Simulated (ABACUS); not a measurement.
## Band-structure run of W

W (Im-3m, 1 atom in the cell), computed with Kohn-Sham DFT of a periodic cell, OLYP, SG15 ONCV 1.2 PBE, no spin polarisation (ABACUS 3.10.1).

The structure derives from an entry of the Crystallography Open Database. It belongs to a series of runs on one base structure; here: bands on the converged density.

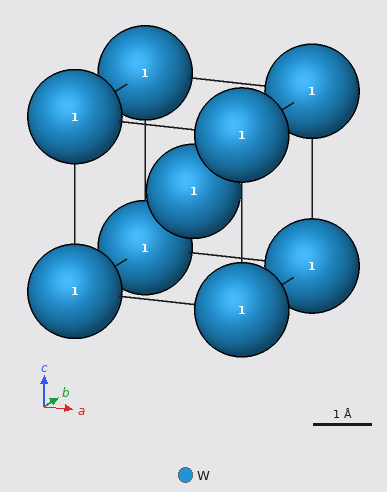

*The structure as given in the input (spheres-only view of the cell 2 times as large as that of the calculation, set on its symmetry axes, seen slightly off an axis; atoms are numbered from 1 in the order of the input).*

**Input file**
```
INPUT_PARAMETERS
suffix              W
calculation         nscf
basis_type          pw
pseudo_dir          ./
symmetry            -1
dft_functional      GGA_X_OPTX+GGA_C_LYP
ecutwfc             74.0
pseudo_rcut         10
nspin               1
nbands              24
ks_solver           dav
smearing_method     fd
smearing_sigma      0.00367493
scf_thr             1e-08
scf_nmax            100
mixing_type         broyden
mixing_beta         0.7
init_chg            file
pw_diag_thr         1e-07
out_band            1
kpar                4
```

**File STRU**
```
ATOMIC_SPECIES
W 183.8400 W_ONCV_PBE-1.2.upf

LATTICE_CONSTANT
1.8897261246

LATTICE_VECTORS
1.5823450000 1.5823450000 1.5823450000
-1.5823450000 1.5823450000 1.5823450000
-1.5823450000 -1.5823450000 1.5823450000

ATOMIC_POSITIONS
Direct

W
0.0
1
0.0000000000 0.0000000000 0.0000000000 1 1 1
```

**File KPT**
```
K_POINTS
8
Line
0.00000000 0.00000000 0.00000000 10 // G
-0.50000000 -0.50000000 -0.50000000 10 // H
0.00000000 0.00000000 -0.50000000 10 // N
0.00000000 0.00000000 0.00000000 10 // G
-0.25000000 0.25000000 -0.25000000 10 // P
-0.50000000 -0.50000000 -0.50000000 1 // H
-0.25000000 0.25000000 -0.25000000 10 // P
0.00000000 0.00000000 -0.50000000 1 // N
```

Hardware: 4 threads of AMD EPYC (Zen 4), 16 GiB of memory available, shared host.

Launched with:
```bash
OMP_NUM_THREADS=1 mpirun -np 4 abacus > log
```

**Output**
```
ABACUS v3.10.1

               Atomic-orbital Based Ab-initio Computation at UStc

 ------------------------------------------------------------------------------------

 READING GENERAL INFORMATION
                           global_out_dir = OUT.W/
                           global_in_card = INPUT
                               pseudo_dir = ./
                              orbital_dir =
                                    DSIZE = 4
                                    GSIZE = 1

 READING UNITCELL INFORMATION
                                    ntype = 1
                  lattice constant (Bohr) = 1.88973
              lattice constant (Angstrom) = 1

 READING ATOM TYPE 1
                               atom label = W
                      L=0, number of zeta = 1
                      L=1, number of zeta = 1
                      L=2, number of zeta = 1
             number of atom for this type = 1

                        TOTAL ATOM NUMBER = 1
DIRECT COORDINATES
    atom                   x                   y                   z     mag                  vx                  vy                  vz
taud_W1            0.0000000000        0.0000000000        0.0000000000  0.0000        0.0000000000        0.0000000000        0.0000000000

                          Volume (Bohr^3) = 106.945
                             Volume (A^3) = 15.8476

 Lattice vectors: (Cartesian coordinate: in unit of a_0)
             +1.58234            +1.58234            +1.58234
             -1.58234            +1.58234            +1.58234
             -1.58234            -1.58234            +1.58234
 Reciprocal vectors: (Cartesian coordinate: in unit of 2 pi/a_0)
            +0.315987                  -0           +0.315987
            -0.315987           +0.315987                  -0
                   +0           -0.315987           +0.315987
 The esolver type has been set to : ksdft_pw

                PAO radial cut off (Bohr) = 10

 Read in pseudopotential file is W_ONCV_PBE-1.2.upf
                     pseudopotential type = NC
          exchange-correlation functional = PBE
                 nonlocal core correction = 0
                        valence electrons = 28
                                     lmax = 3
                           number of zeta = 0
                     number of projectors = 8
                           L of projector = 0
                           L of projector = 0
                           L of projector = 1
                           L of projector = 1
                           L of projector = 2
                           L of projector = 2
                           L of projector = 3
                           L of projector = 3
 XC functional updated to : GGA_X_OPTX+GGA_C_LYP
          exchange-correlation functional = GGA_X_OPTX+GGA_C_LYP
     initial pseudo atomic orbital number = 0

 SETUP THE ELECTRONS NUMBER
             electron number of element W = 28
       total electron number of element W = 28
            AUTOSET number of electrons:  = 28
                           occupied bands = 14
                                   NBANDS = 24
                                   NLOCAL = 9

%%%%%%%%%%%%%%%%%%%%%%%%%%%%%%%%%%%%%%%%%%%%%%%%%%%%%%%%%%%%%%%%%%%%%%%%%%%%%%%%%%%%%%%%%%%%%%%%%%%%%%%%%%
 Warning: the number of valence electrons in pseudopotential > 6 for W: [Xe] 4f14 5d4 6s2
 Pseudopotentials with additional electrons can yield (more) accurate outcomes, but may be less efficient.
 If you're confident that your chosen pseudopotential is appropriate, you can safely ignore this warning.
%%%%%%%%%%%%%%%%%%%%%%%%%%%%%%%%%%%%%%%%%%%%%%%%%%%%%%%%%%%%%%%%%%%%%%%%%%%%%%%%%%%%%%%%%%%%%%%%%%%%%%%%%%

 SETUP THE PLANE WAVE BASIS
 energy cutoff for charge/potential (unit:Ry) = 296
            fft grid for charge/potential = [ 30, 30, 30 ]
                        fft grid division = [ 1, 1, 1 ]
        big fft grid for charge/potential = [ 30, 30, 30 ]
                                     nbxx = 27000
                                     nrxx = 27000

 SETUP PLANE WAVES FOR CHARGE/POTENTIAL
                    number of plane waves = 9213
                         number of sticks = 603

 PARALLEL PW FOR CHARGE/POTENTIAL
     PROC   COLUMNS(POT)             PW
        1            603           9213
 --------------- sum -------------------
        1            603           9213
                            number of |g| = 125
                                  max |g| = 26.7592
                                  min |g| = 0

----------- Double Check Mixing Parameters Begin ------------
mixing_type: broyden
mixing_beta: 0.7
mixing_gg0: 1
mixing_gg0_min: 0.1
mixing_ndim: 8
----------- Double Check Mixing Parameters End ------------

 SETUP K-POINTS
                                    nspin = 1
                                   nkstot = 62
K-POINTS DIRECT COORDINATES
 KPOINTS    DIRECT_X    DIRECT_Y    DIRECT_Z  WEIGHT
       1  0.00000000  0.00000000  0.00000000  1.0000
       2 -0.05000000 -0.05000000 -0.05000000  1.0000
       3 -0.10000000 -0.10000000 -0.10000000  1.0000
       4 -0.15000000 -0.15000000 -0.15000000  1.0000
       5 -0.20000000 -0.20000000 -0.20000000  1.0000
       6 -0.25000000 -0.25000000 -0.25000000  1.0000
       7 -0.30000000 -0.30000000 -0.30000000  1.0000
       8 -0.35000000 -0.35000000 -0.35000000  1.0000
       9 -0.40000000 -0.40000000 -0.40000000  1.0000
      10 -0.45000000 -0.45000000 -0.45000000  1.0000
      11 -0.50000000 -0.50000000 -0.50000000  1.0000
      12 -0.45000000 -0.45000000 -0.50000000  1.0000
      13 -0.40000000 -0.40000000 -0.50000000  1.0000
      14 -0.35000000 -0.35000000 -0.50000000  1.0000
      15 -0.30000000 -0.30000000 -0.50000000  1.0000
      16 -0.25000000 -0.25000000 -0.50000000  1.0000
      17 -0.20000000 -0.20000000 -0.50000000  1.0000
      18 -0.15000000 -0.15000000 -0.50000000  1.0000
      19 -0.10000000 -0.10000000 -0.50000000  1.0000
      20 -0.05000000 -0.05000000 -0.50000000  1.0000
      21  0.00000000  0.00000000 -0.50000000  1.0000
      22  0.00000000  0.00000000 -0.45000000  1.0000
      23  0.00000000  0.00000000 -0.40000000  1.0000
      24  0.00000000  0.00000000 -0.35000000  1.0000
      25  0.00000000  0.00000000 -0.30000000  1.0000
      26  0.00000000  0.00000000 -0.25000000  1.0000
      27  0.00000000  0.00000000 -0.20000000  1.0000
      28  0.00000000  0.00000000 -0.15000000  1.0000
      29  0.00000000  0.00000000 -0.10000000  1.0000
      30  0.00000000  0.00000000 -0.05000000  1.0000
[... 32 further k points ...]

           k-point number in this process = 16
       minimum distributed K point number = 15

[... K-POINTS CARTESIAN COORDINATES: 16 rows ...]

[... K-POINTS DIRECT COORDINATES: 16 rows ...]

 SETUP PLANE WAVES FOR WAVE FUNCTIONS
     energy cutoff for wavefunc (unit:Ry) = 74
              fft grid for wave functions = [ 30, 30, 30 ]
                    number of plane waves = 1601
                         number of sticks = 181

 PARALLEL PW FOR WAVE FUNCTIONS
     PROC   COLUMNS(POT)             PW
        1            181           1601
 --------------- sum -------------------
        1            181           1601

 SETUP NONLOCAL PSEUDOPOTENTIALS IN PLANE WAVE BASIS
 W non-local projectors:
 projector 1 L=0
 projector 2 L=0
 projector 3 L=1
 projector 4 L=1
 projector 5 L=2
 projector 6 L=2
 projector 7 L=3
 projector 8 L=3
      TOTAL NUMBER OF NONLOCAL PROJECTORS = 32

 Init Non-Local PseudoPotential table :
 Init Non-Local-Pseudopotential done.

                                     npwx = 1168

 -------------------------------------------
 NONSELF-CONSISTENT
 -------------------------------------------
                                 init_chg = file
 try to read charge from file
 Read in the charge density: OUT.W//W-CHARGE-DENSITY.restart

 PW ALGORITHM --------------- ION=   1  ELEC=   1--------------------------------
 k(1/62) Iter steps (avg)=11 threshold=1e-07
 k(2/62) Iter steps (avg)=12 threshold=1e-07
 k(3/62) Iter steps (avg)=12 threshold=1e-07
 k(4/62) Iter steps (avg)=11 threshold=1e-07
 k(5/62) Iter steps (avg)=13 threshold=1e-07
 k(6/62) Iter steps (avg)=15 threshold=1e-07
 k(7/62) Iter steps (avg)=12 threshold=1e-07
 k(8/62) Iter steps (avg)=12 threshold=1e-07
 k(9/62) Iter steps (avg)=12 threshold=1e-07
 k(10/62) Iter steps (avg)=22 threshold=1e-07
 k(11/62) Iter steps (avg)=12 threshold=1e-07
 k(12/62) Iter steps (avg)=18 threshold=1e-07
 k(13/62) Iter steps (avg)=16 threshold=1e-07
 k(14/62) Iter steps (avg)=13 threshold=1e-07
 k(15/62) Iter steps (avg)=12 threshold=1e-07
 k(16/62) Iter steps (avg)=12 threshold=1e-07
[... levels at 16 k points of this process ...]

 Density error is 0.00000000000
                          Error Threshold = 1.00000000000e-07
----------------------------------------------------------
     Energy           Rydberg                 eV
----------------------------------------------------------
 E_KohnSham     -544.5462847280      -7408.9322970311
 E_KS(sigma->0) -544.5460793969      -7408.9295033586
 E_Harris       -544.5462847280      -7408.9322970311
 E_band         14.1817263891        192.9522863688
 E_one_elec     -119.2769389212      -1622.8460093262
 E_Hartree      95.0226988545        1292.8501437589
 E_xc           -43.2064424559       -587.8538077100
 E_Ewald        -477.0851915432      -6491.0770364088
 E_entropy(-TS) -0.0004106621        -0.0055873450
 E_descf        0.0000000000         0.0000000000
 E_exx          0.0000000000         0.0000000000
 E_Fermi        2.6352755046         35.8547626623
----------------------------------------------------------

 charge density convergence is achieved
 final etot is -7408.9322970 eV
 EFERMI = 35.854762662 eV

 STATE ENERGY(eV) AND OCCUPATIONS    NSPIN == 1
 1/16 kpoint (Cartesian) = 0.0000 0.0000 0.0000 (1157 pws)
       1       -39.0315      0.0322581
       2       -2.53961      0.0322581
       3       -2.53961      0.0322581
       4       -2.53961      0.0322581
       5        6.87450      0.0322581
       6        6.87450      0.0322581
       7        6.87450      0.0322581
       8        6.88694      0.0322581
       9        6.88694      0.0322581
      10        6.88694      0.0322581
      11        6.99063      0.0322581
      12        26.0776      0.0322581
      13        34.3550      0.0322581
      14        34.3550      0.0322581
      15        34.3550      0.0322581
      16        37.7326    1.57609e-18
      17        37.7326    1.57609e-18
      18        50.1853        0.00000
      19        50.1853        0.00000
      20        50.1853        0.00000
      21        62.1555        0.00000
      22        62.1555        0.00000
      23        65.3766        0.00000
      24        65.3766        0.00000

 2/16 kpoint (Cartesian) = 0.0000 0.0000 -0.031599 (1153 pws)
       1       -39.0252      0.0322581
       2       -2.58450      0.0322581
       3       -2.56010      0.0322581
       4       -2.56010      0.0322581
       5        6.87308      0.0322581
       6        6.87392      0.0322581
       7        6.87392      0.0322581
       8        6.88787      0.0322581
       9        6.88835      0.0322581
      10        6.88835      0.0322581
      11        6.98846      0.0322581
      12        26.3177      0.0322581
      13        34.3314      0.0322581
      14        34.3314      0.0322581
      15        34.4656      0.0322581
      16        37.3712    2.17308e-15
      17        37.8583    1.27617e-19
      18        50.5669        0.00000
      19        50.5880        0.00000
      20        50.5880        0.00000
      21        59.5885        0.00000
      22        62.5006        0.00000
      23        65.1367        0.00000
      24        65.1367        0.00000

 3/16 kpoint (Cartesian) = 0.0000 0.0000 -0.063197 (1140 pws)
       1       -39.0071      0.0322581
       2       -2.70706      0.0322581
       3       -2.61986      0.0322581
       4       -2.61986      0.0322581
       5        6.86916      0.0322581
       6        6.87222      0.0322581
       7        6.87222      0.0322581
       8        6.89063      0.0322581
       9        6.89238      0.0322581
      10        6.89238      0.0322581
      11        6.98223      0.0322581
      12        27.0071      0.0322581
      13        34.2996      0.0322581
      14        34.2996      0.0322581
      15        34.7935      0.0322581
      16        36.4396    2.68362e-07
      17        38.2022    1.31664e-22
      18        51.5366        0.00000
      19        51.7354        0.00000
      20        51.7354        0.00000
      21        55.9751        0.00000
      22        63.5524        0.00000
      23        64.2389        0.00000
      24        64.2389        0.00000

 4/16 kpoint (Cartesian) = 0.0000 0.0000 -0.094796 (1152 pws)
       1       -38.9796      0.0322581
       2       -2.87613      0.0322581
       3       -2.71376      0.0322581
       4       -2.71376      0.0322581
       5        6.86363      0.0322581
       6        6.86950      0.0322581
       7        6.86950      0.0322581
       8        6.89508      0.0322581
       9        6.89844      0.0322581
      10        6.89844      0.0322581
      11        6.97267      0.0322581
      12        28.0522      0.0322581
      13        34.3502      0.0322581
      14        34.3502      0.0322581
      15        35.2258      0.0322580
      16        35.3273      0.0322572
      17        38.6468    1.81014e-26
      18        52.7639        0.00000
      19        52.8520        0.00000
      20        53.4381        0.00000
      21        53.4381        0.00000
      22        62.5271        0.00000
      23        62.5271        0.00000
      24        65.3350        0.00000

 5/16 kpoint (Cartesian) = 0.0000 0.0000 -0.12639 (1156 pws)
       1       -38.9459      0.0322581
       2       -3.05364      0.0322581
       3       -2.83343      0.0322581
       4       -2.83343      0.0322581
       5        6.85773      0.0322581
       6        6.86604      0.0322581
       7        6.86604      0.0322581
       8        6.90095      0.0322581
       9        6.90563      0.0322581
      10        6.90563      0.0322581
      11        6.96090      0.0322581
      12        29.2877      0.0322581
      13        33.9543      0.0322581
      14        34.5773      0.0322581
      15        34.5773      0.0322581
      16        36.0456    0.000694313
      17        38.9705    2.79311e-29
      18        50.7605        0.00000
      19        54.0082        0.00000
      20        55.1457        0.00000
      21        55.1457        0.00000
      22        60.6743        0.00000
      23        60.6743        0.00000
      24        67.8295        0.00000

 6/16 kpoint (Cartesian) = 0.0000 0.0000 -0.15799 (1136 pws)
       1       -38.9100      0.0322581
       2       -3.20697      0.0322581
       3       -2.96768      0.0322581
       4       -2.96768      0.0322581
       5        6.85266      0.0322581
       6        6.86219      0.0322581
       7        6.86219      0.0322581
       8        6.90781      0.0322581
       9        6.91300      0.0322581
      10        6.91300      0.0322581
      11        6.94819      0.0322581
      12        30.4367      0.0322581
      13        32.7597      0.0322581
      14        35.0509      0.0322581
      15        35.0509      0.0322581
      16        36.9144    2.01743e-11
      17        39.0251    9.35545e-30
      18        50.1146        0.00000
      19        54.9156        0.00000
      20        54.9156        0.00000
      21        55.1616        0.00000
      22        60.9060        0.00000
      23        60.9060        0.00000
      24        66.4464        0.00000

[... levels at 10 further k points ...]

 --------------------------------------------
 !FINAL_ETOT_IS -7408.932297031110 eV
 --------------------------------------------

 Output bands in file: OUT.W/BANDS_1.dat
```

**Standard output**
```
ABACUS v3.10.1

               Atomic-orbital Based Ab-initio Computation at UStc

 dft_functional readin is: GGA_X_OPTX+GGA_C_LYP
 dft_functional in pseudopot file is: PBE
 Please make sure this is what you need

%%%%%%%%%%%%%%%%%%%%%%%%%%%%%%%%%%%%%%%%%%%%%%%%%%%%%%%%%%%%%%%%%%%%%%%%%%%%%%%%%%%%%%%%%%%%%%%%%%%%%%%%%
 Warning: the number of valence electrons in pseudopotential > 6 for W: [Xe] 4f14 5d4 6s2
 Pseudopotentials with additional electrons can yield (more) accurate outcomes, but may be less efficient.
 If you're confident that your chosen pseudopotential is appropriate, you can safely ignore this warning.
%%%%%%%%%%%%%%%%%%%%%%%%%%%%%%%%%%%%%%%%%%%%%%%%%%%%%%%%%%%%%%%%%%%%%%%%%%%%%%%%%%%%%%%%%%%%%%%%%%%%%%%%%

 UNIFORM GRID DIM        : 30 * 30 * 30
 UNIFORM GRID DIM(BIG)   : 30 * 30 * 30

 OPTX untested please test,func,idGGA_X_OPTX 110
func,idGGA_C_LYP 131

 OPTX untested please test,
 ---------------------------------------------------------
 ---------------------------------------------------------
 SPIN    KPOINTS         PROCESSORS  THREADS
 1       62              4           4
 ---------------------------------------------------------
 Use plane wave basis
 ---------------------------------------------------------
 ELEMENT NATOM       XC
 W       1
 ---------------------------------------------------------
 Initial plane wave basis and FFT box
 ---------------------------------------------------------
 -------------------------------------------
 NONSELF-CONSISTENT :
 -------------------------------------------
 START CHARGE      : file
 ITER       ETOT/eV          EDIFF/eV         DRHO     TIME/s
 DA1     -7.40893230e+03   0.00000000e+00   0.0000e+00   2.29
```

**Results in brief**

| quantity | value |
| --- | --- |
| outcome | converged |
| space group (tolerance 0.01 Å) | Im-3m (229) |
| electrons treated | 28 |
| Fermi energy of the self-consistent step | 35.714 eV |
| wall time | 2.6 s (CPU time 10 s) |
| peak memory | 0.36 GiB |

**Remarks**

Spin–orbit coupling is left out, which matters for W.
